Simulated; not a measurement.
# Relaxation around Si on the Sb site in SrMg₂Sb₂

Si on the Sb site in SrMg₂Sb₂, a crystal with space group P3̄m1: charge state −1, in a supercell of 40 atoms. The atoms were relaxed with PBEsol.

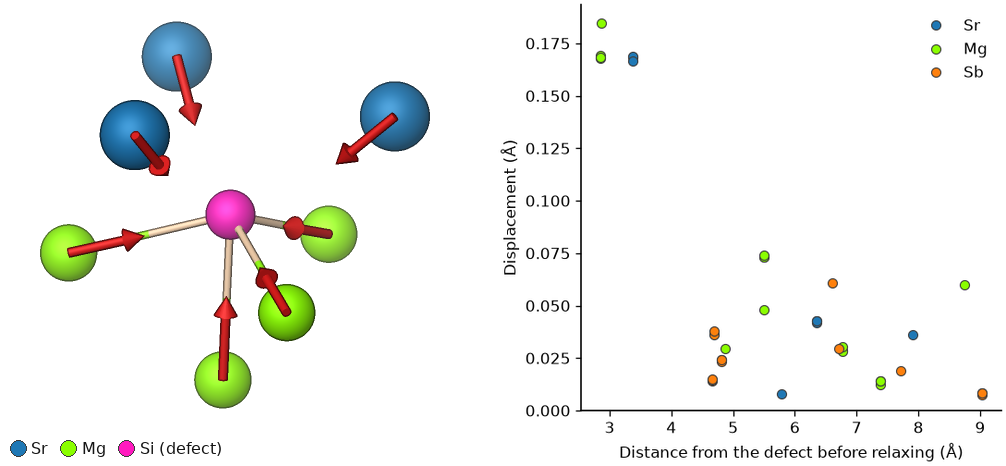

Left: the surroundings of the defect before relaxing, with arrows 8 times as long as the displacements. Right: how far each other atom moves.

The nearest neighbours of the Si atom are four Mg. Their distance from it shrinks from 2.86 to 2.69 Å on average. The largest displacement of another atom is 0.18 Å; beyond 4.7 Å, half the shortest distance between a defect and its periodic image, no atom moves by more than 0.08 Å.

The run (relaxation of atoms, PBEsol, Sr8Mg16SiSb15, 40 atoms, charge -1, k-mesh 1×1×1, cutoff 420 eV) took 42 s on 4 threads of Arm Neoverse V1, shared host.
